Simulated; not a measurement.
# V_F in LiF (Fm-3m): charge-transition levels and formation energies

Charge states of V_F in LiF (Fm-3m), set against the band edges. Model: a cell of 54 host atoms with 1 F taken out.

Main program and level: unnamed code; place-levels on HSE06 runs: charge-transition levels and formation energies with image-charge correction and potential alignment at the atomic sites; PAW set soft_1.

### Step 1. The starting structure

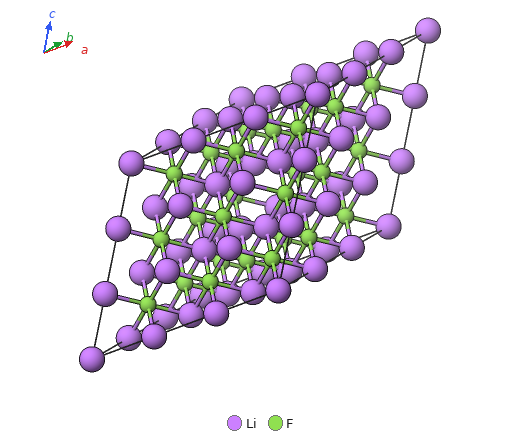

Start, viewed slightly off an axis; lithium purple, fluorine green. Bonds to atoms that aren't drawn are left out. Some periodic images of atoms are drawn too.

The cell holds 53 atoms: 27 Li and 26 F. Cell: a = 8.499 Å, b = 8.499 Å, c = 8.499 Å, α = 60.0°, β = 60.0°, γ = 60.0°. It derives from LiF (space group Fm-3m). Nearest the centre at fractional (0.500, 0.500, 0.500): Li28 at 2.00 Å, Li32 at 2.00 Å, Li44 at 2.00 Å, Li34 at 2.00 Å, Li50 at 2.00 Å, Li46 at 2.00 Å, F12 at 2.83 Å, F16 at 2.83 Å.

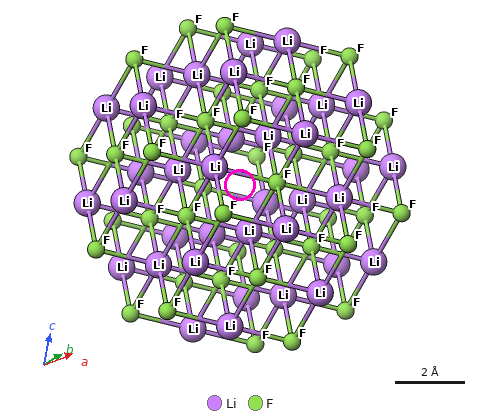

The atoms within 5 Å of the centre. A ring marks the centre wherever it is empty.

As a file:

```xyz
53
Lattice="0.0000 6.0099 6.0099 6.0099 0.0000 6.0099 6.0099 6.0099 0.0000" Properties=species:S:1:pos:R:3 pbc="T T T"
Li    0.0000    0.0000    0.0000
F     2.0033    2.0033    2.0033
Li    2.0033    2.0033    0.0000
F     4.0066    4.0066    2.0033
Li    4.0066    4.0066    0.0000
F     6.0099    6.0099    2.0033
Li    2.0033    0.0000    2.0033
F     4.0066    2.0033    4.0066
Li    4.0066    2.0033    2.0033
F     6.0099    4.0066    4.0066
Li    6.0099    4.0066    2.0033
F     8.0132    6.0099    4.0066
Li    4.0066    0.0000    4.0066
F     6.0099    2.0033    6.0099
Li    6.0099    2.0033    4.0066
F     8.0132    4.0066    6.0099
Li    8.0132    4.0066    4.0066
F    10.0165    6.0099    6.0099
Li    0.0000    2.0033    2.0033
F     2.0033    4.0066    4.0066
Li    2.0033    4.0066    2.0033
F     4.0066    6.0099    4.0066
Li    4.0066    6.0099    2.0033
F     6.0099    8.0132    4.0066
Li    2.0033    2.0033    4.0066
F     4.0066    4.0066    6.0099
Li    4.0066    4.0066    4.0066
Li    6.0099    6.0099    4.0066
F     8.0132    8.0132    6.0099
Li    4.0066    2.0033    6.0099
F     6.0099    4.0066    8.0132
Li    6.0099    4.0066    6.0099
F     8.0132    6.0099    8.0132
Li    8.0132    6.0099    6.0099
F    10.0165    8.0132    8.0132
Li    0.0000    4.0066    4.0066
F     2.0033    6.0099    6.0099
Li    2.0033    6.0099    4.0066
F     4.0066    8.0132    6.0099
Li    4.0066    8.0132    4.0066
F     6.0099   10.0165    6.0099
Li    2.0033    4.0066    6.0099
F     4.0066    6.0099    8.0132
Li    4.0066    6.0099    6.0099
F     6.0099    8.0132    8.0132
Li    6.0099    8.0132    6.0099
F     8.0132   10.0165    8.0132
Li    4.0066    4.0066    8.0132
F     6.0099    6.0099   10.0165
Li    6.0099    6.0099    8.0132
F     8.0132    8.0132   10.0165
Li    8.0132    8.0132    8.0132
F    10.0165   10.0165   10.0165
```

Known beforehand: the electronic dielectric constant, 2.09, and the static one, 9.46, from a response run on this crystal (DFPT, PBEsol) at that run's own cell.

The cell's shortest repeat is 8.5 Å.

### Step 2. The runs of each charge state

A transition level is the Fermi level at which two charge states cost the same, so each charge needs its own total energy, at its own relaxed structure.

Random displacements of about 0.05 Å break the site symmetry at the start, so that the relaxation can reach a distorted minimum if there is one. Forces are taken at one point at (¼, ¼, ¼). The cell holds 1 electron more than the neutral one, with a uniform background that keeps it neutral on the whole.

One state's input; the others differ in charge, spin, start and seed, and in occupations where the table says so.

Input file qm1.relax/input.yaml:

```yaml
crystal:
  lattice:
    - [0.0, 2.00329385, 2.00329385]
    - [2.00329385, 0.0, 2.00329385]
    - [2.00329385, 2.00329385, 0.0]
  atoms:
    - { symbol: Li, position: [0.0, 0.0, 0.0] }
    - { symbol: F, position: [0.5, 0.5, 0.5] }
  supercell: [3, 3, 3]
  defects: [{ vacancy: 27 }]
total_charge: -1
basis:
  ecutwfc: 420
  xc_grid: 2
hamiltonian:
  xc: pbesol
  pseudopotentials: { kind: paw, paw: { folder: soft_1 }, xc_functional: pbe }
kpoints:
  mp_grid: { grid: [1, 1, 1], shift: [0.25, 0.25, 0.25] }
scf:
  occupations: { method: fixed }
  max_iter: 60
output:
  forces: true
  charged_corrections:
    epsilon: 2.09
    static_epsilon: 9.46
    defect_position: [0.5, 0.5, 0.5]
relax:
  f_tol: 0.02
  max_steps: 60
  random_displacement: { amplitude: 0.05, seed: 1402 }
checkpoint:
  write: "../qm1.relax.run"
  compress: false
  write_wavefunctions: true
  write_every: 100000
```

Started as:

```
$ dft run input.yaml --threads 8 --pin off --max-ram 18841MiB --backend cpu --events-out ev --progress --plain --runs-dir out
```

Exact exchange opens the gap and lessens the self-interaction that spreads bound carriers; this run is a single point that starts from the saved hybrid relaxation.

The run of this state that the levels use, under HSE06:

Input file qm1.hybq/input.yaml:

```yaml
crystal:
  checkpoint: "../qm1.hrelax.run"
  host: checkpoint
total_charge: -1
basis:
  ecutwfc: 420
  xc_grid: 2
hamiltonian:
  xc: hse06
  pseudopotentials: { kind: paw, paw: { folder: soft_1 } }
kpoints:
  mp_grid: { grid: [1, 1, 1], shift: [0.25, 0.25, 0.25] }
scf:
  occupations: { method: fixed }
  max_iter: 60
output:
  forces: true
  charged_corrections:
    epsilon: 2.09
    static_epsilon: 9.46
    defect_position: [0.5, 0.5, 0.5]
  eigenvalues: true
checkpoint:
  read: "../qm1.hrelax.run"
  write: "../qm1.hybq.run"
  compress: false
  write_wavefunctions: false
  write_every: 100000
```

Relaxations under PBEsol at one point at (¼, ¼, ¼); times on 8 threads of Arm Neoverse V2, shared host:

| charge | moment (μB) | occupations | outcome | steps | largest displacement against the far atoms (Å) | time |
| --- | --- | --- | --- | --- | --- | --- |
| −1 | 0 | fixed | converged | 5 | 0.08 | 7.6 s |
| 0 | 1 | fixed | converged | 4 | 0.05 | 12 s |
| +1 | 0 | fixed | converged | 4 | 0.20 | 6.6 s |

Relaxations under HSE06 at the zone centre alone; times on 8 threads of Arm Neoverse V2, shared host:

| charge | moment (μB) | occupations | outcome | steps | largest displacement against the far atoms (Å) | time |
| --- | --- | --- | --- | --- | --- | --- |
| −1 | 0 | fixed | converged | 1 | 0.08 | 11 s |
| 0 | 1 | fixed | converged | 1 | 0.05 | 25 s |
| +1 | 0 | fixed | converged | 2 | 0.20 | 18 s |

Single points under HSE06 at one point at (¼, ¼, ¼); times on 8 threads of Arm Neoverse V2, shared host:

| charge | moment (μB) | occupations | outcome | time |
| --- | --- | --- | --- | --- |
| −1 | 0 | fixed | converged | 27 s |
| 0 | 1 | fixed | converged | 66 s |
| +1 | 0 | fixed | converged | 26 s |

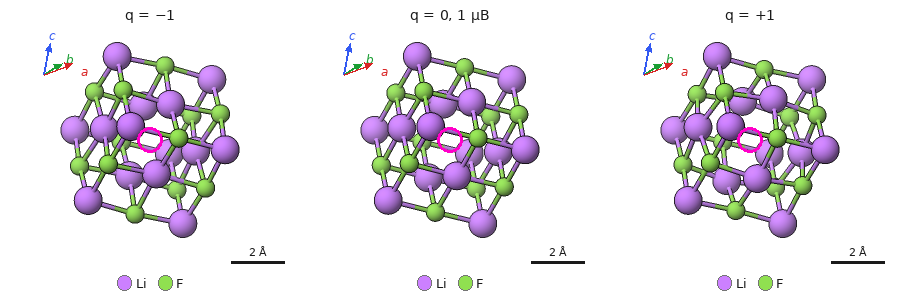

The structures near the centre after relaxation with HSE06, by charge. A ring marks the centre wherever it is empty.

Distances (Å) from the ideal centre to the nearest atoms after relaxation with HSE06:

| charge | moment (μB) | 1. | 2. | 3. | 4. | 5. | 6. |
| --- | --- | --- | --- | --- | --- | --- | --- |
| −1 | 0 | Li 1.92 | Li 1.92 | Li 1.92 | Li 1.92 | Li 1.93 | Li 1.93 |
| 0 | 1 | Li 2.04 | Li 2.05 | Li 2.05 | Li 2.05 | Li 2.05 | Li 2.05 |
| +1 | 0 | Li 2.20 | Li 2.20 | Li 2.20 | Li 2.21 | Li 2.21 | Li 2.21 |

### Step 3. Levels against the band edges, HSE06, the zone centre alone

Exact exchange opens the gap and lessens the self-interaction that spreads bound carriers; this run is a single point that starts from the saved hybrid relaxation.

qm1.hyb/input.yaml, as its differences from qm1.hybq/input.yaml of step 2:

```diff
@@ -11,3 +11,3 @@
 kpoints:
-  mp_grid: { grid: [1, 1, 1], shift: [0.25, 0.25, 0.25] }
+  mp_grid: { grid: [1, 1, 1] }
 scf:
@@ -22,5 +22,7 @@
   eigenvalues: true
+  eigenstates: { localisation: true }
+  populations: true
 checkpoint:
   read: "../qm1.hrelax.run"
-  write: "../qm1.hybq.run"
+  write: "../qm1.hyb.run"
   compress: false
```

Wall time 9.3 s (8 threads of Arm Neoverse V2, shared host); peak memory 0.96 GiB; 60 s of CPU time.

Input file levels.hyb.yaml:

```yaml
host:
  run: host.hyb.run
states: [qm1.hyb.run, q0_M1.hyb.run, qp1.hyb.run]
geometry_from:
  qm1.hyb.run: qm1.hrelax.run
  q0_M1.hyb.run: q0_M1.hrelax.run
  qp1.hyb.run: qp1.hrelax.run
chemical_potentials:
  F:
    energy: -805.253989
    dataset: "<sha256 of the dataset>"
```

Started as:

```
$ dft place-levels levels.hyb.yaml -- --threads 8 --pin off --max-ram 18841MiB
```

Numbers of over 12 decimals in the logs are rounded to 6 here.

The log of the run:

```text
(+1/0) 7.565 eV above the valence edge, 3.993 eV under the conduction edge
(0/-1) 9.076 eV above the valence edge, 2.483 eV under the conduction edge
formation energy of charge +1: -0.486 eV with the Fermi level at the valence edge
formation energy of charge 0: +7.079 eV with the Fermi level at the valence edge
formation energy of charge -1: +16.155 eV with the Fermi level at the valence edge
  edges by hse06, gap 11.559 eV; the host is sampled to repeats of 8.50 Å
[... the lines on each state left out ...]
```

It took 0.15 s on 8 threads.

Under HSE06 the gap is 11.56 eV, (+1/0) 7.57, (0/−1) 9.08 eV.

### Step 4. place-levels, HSE06, one point at (¼, ¼, ¼)

A charged cell interacts with its images and the background, and its potential has another zero than the host's. place-levels removes the first by a point-charge model, screened by the static dielectric constant since the ions have relaxed around the charge, and the second by comparing potentials at atoms far from the defect.

The host is a run of the defect-free crystal in the same cutoffs, grids and k-points, so that basis and sampling errors cancel in part in the differences. The host is run in a cell of 2 atoms on a matching mesh. Its band edges are searched through the zone by a band path, so the gap is smaller than, or equal to, that on the mesh. Chemical potentials are energies per atom of F (F2 molecule), run with the same functional and cutoff.

Input file levels.hybq.yaml:

```yaml
host:
  run: host.hybq.run
states: [qm1.hybq.run, q0_M1.hybq.run, qp1.hybq.run]
geometry_from:
  qm1.hybq.run: qm1.hrelax.run
  q0_M1.hybq.run: q0_M1.hrelax.run
  qp1.hybq.run: qp1.hrelax.run
chemical_potentials:
  F:
    energy: -805.253989
    dataset: "<sha256 of the dataset>"
```

Started as:

```
$ dft place-levels levels.hybq.yaml -- --threads 8 --pin off --max-ram 18841MiB
```

The log of the run:

```text
[... repeated set-up lines and file paths are left out, and long positions are rounded to six places ...]
(+1/0) 7.624 eV above the valence edge, 3.927 eV under the conduction edge
(0/-1) 9.151 eV above the valence edge, 2.400 eV under the conduction edge
formation energy of charge +1: -0.468 eV with the Fermi level at the valence edge
formation energy of charge 0: +7.156 eV with the Fermi level at the valence edge
formation energy of charge -1: +16.307 eV with the Fermi level at the valence edge
  edges by hse06, gap 11.551 eV; the host is sampled to repeats of 8.50 Å
  the defect's cells are sampled to repeats of 8.50 Å, like sampling
  charge +1: -26629.6076 eV with its correction of +0.119 eV, at epsilon 9.46, aligned at sites: -0.1718 eV, mean over 21 atomic sites at or beyond 4.25 Å from the defect at [0.5000, 0.5000, 0.5000], with -0.000000 for the charge's moments and without [...]
  charge 0: +0.000 eV for its dipole among its images, +0.000 omitted
  charge -1: -26614.0706 eV with its correction of +0.500 eV, at epsilon 9.46, aligned at sites: -0.2095 eV, mean over 21 atomic sites at or beyond 4.25 Å from the defect at [0.5000, 0.5000, 0.5000], with +0.000000 for the charge's moments and without [...]
  of the host: (host) hybrid's levels can ripple along a path where its exchange mesh is coarse, and an extremum then takes the crest, of which none of its warnings tells: converge the edges in the exchange mesh (kpoints.mp_grid)
  of states[2] (qp1.hybq.run): how wide its charge is, is not read beside other atoms or cores, and a band state would take no correction. [...]
  of states[1] (q0_M1.hybq.run): its alignment with the host at atomic sites is doubtful: the cell is too small to show whether the defect's potential has decayed: take a larger one; stability_check_not_made; [...]
  of states[0] (qm1.hybq.run): how wide its charge is, is not read beside other atoms or cores, and a band state would take no correction. [...]
```

Wall time 0.14 s (8 threads).

Under HSE06 the gap is 11.55 eV, (+1/0) 7.62, (0/−1) 9.15 eV; the stage before (HSE06, at other k-points) gave a gap of 11.56 eV and levels within 0.08 eV of these.

Levels between the charges placed, in eV above the valence top:

|  | gap (eV) | (+1/0) | (0/−1) |
| --- | --- | --- | --- |
| HSE06 | 11.55 | 7.62 | 9.15 |

Corrections by state:

| charge | moment (μB) | image terms and alignment (eV) | band filling (eV) | ε used | over the lowest of its charge, as the program ranks them, band filling apart (eV) |
| --- | --- | --- | --- | --- | --- |
| +1 | 0.0 | 0.119 | - | 9.46 | 0.000 |
| 0 | 1.0 | 0.000 | - | - | 0.000 |
| −1 | 0.0 | 0.500 | - | 9.46 | 0.000 |

From the program's caveats on the states, each cut to its opening words:

- charge +1, −1: how wide its charge is, is not read beside other atoms or cores, and a band state would take no correction
- charge +1, 0 (1 μB), −1: its alignment with the host at atomic sites is doubtful: the cell is too small to show whether the defect's potential has decayed: take a larger one
- charge 0 (1 μB): flagged: stability check not made

Chemical potentials of the elements' reference phases, run alike. Formation energy by charge state (elemental references; gap 11.55 eV):

| charge | at valence top (eV) | at conduction bottom (eV) | correction included (eV) |
| --- | --- | --- | --- |
| +1 | -0.47 | 11.08 | 0.12 |
| 0 | 7.16 | 7.16 | 0.00 |
| −1 | 16.31 | 4.76 | 0.50 |

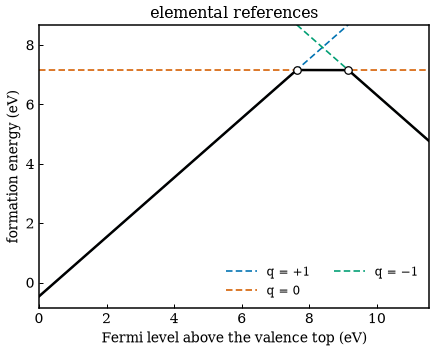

Formation energy against Fermi level; the thick line follows the lowest charge state and circles mark the transition levels.

### Step 5. Cost and result

Levels between neighbouring charges, in eV above each run's own valence top:

|  | gap (eV) | (+1/0) | (0/−1) | CPU time a state at this stage (restarts are quicker than cold starts) |
| --- | --- | --- | --- | --- |
| HSE06, zone centre alone | 11.56 | 7.57 | 9.08 | 92 s |
| HSE06, (¼, ¼, ¼) | 11.55 | 7.62 | 9.15 | 4.7 min |

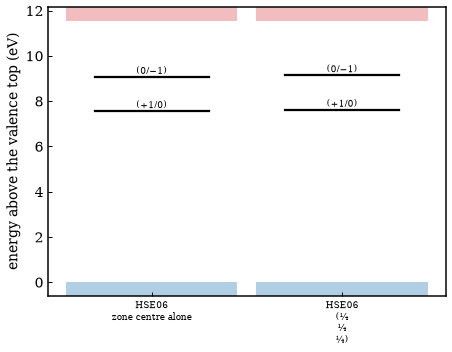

Levels between stable charges at each rung, each against its own band edges (shaded).

### Step 6. Results

```json
{
 "gap of the host": "11.55 eV (HSE06)",
 "level (plus 1/0)": "7.62 eV above the valence top",
 "level (0/minus 1)": "9.15 eV above the valence top",
 "lowest of the charges placed, just above the valence top (0.02 eV)": "+1",
 "lowest of the charges placed, just below the conduction bottom (0.02 eV)": "−1",
 "lowest formation energy at mid-gap of the charges run, elemental references": "5.31 eV"
}
```

**Reading.** Of the charges placed (−1, 0 and +1), the lowest changes at 7.62 eV (+1/0) and 9.15 eV (0/−1) above the valence top, in a gap of 11.55 eV. Charges above +1 and below −1 were not placed, so these runs say nothing of levels that involve them. States placed: +1 at 0 μB; 0 at 1 μB; −1 at 0 μB. Other spin states or structures, where not listed, weren't placed. Under HSE06, the change of sampling (the zone centre alone against one point at (¼, ¼, ¼)) moves a level by 0.08 eV, which is the scale of doubt on levels at the coarser sampling. The program doubts the alignment of potentials for at least one state, a sign that the cell is small. Limits: one k-point off the zone centre stands for the whole zone; the images are only 8.5 Å apart; where a gas molecule sets a chemical potential or the host's formation energy, its binding is uncorrected.

[Logs are printed without paths, hosts, clocks, repeated set-up lines and the standing remarks that a program may print on its own settings, such as how far it seeks lower states.]

[Hosts, paths, dates, database ids (printed as entryN), source tags and the programs' standing remarks are cut or masked in the printed files.]

[Where a table of states has a column of steps, it counts the stored structures, which are thinned; the runs took as many ionic steps or more.]

[A defect's name tells the site on which it was built; relaxed atoms can leave that site.]

[For some hosts the program warned that the k-mesh of the response run may be too coarse for force constants and the static dielectric constant; such warnings are not shown here.]
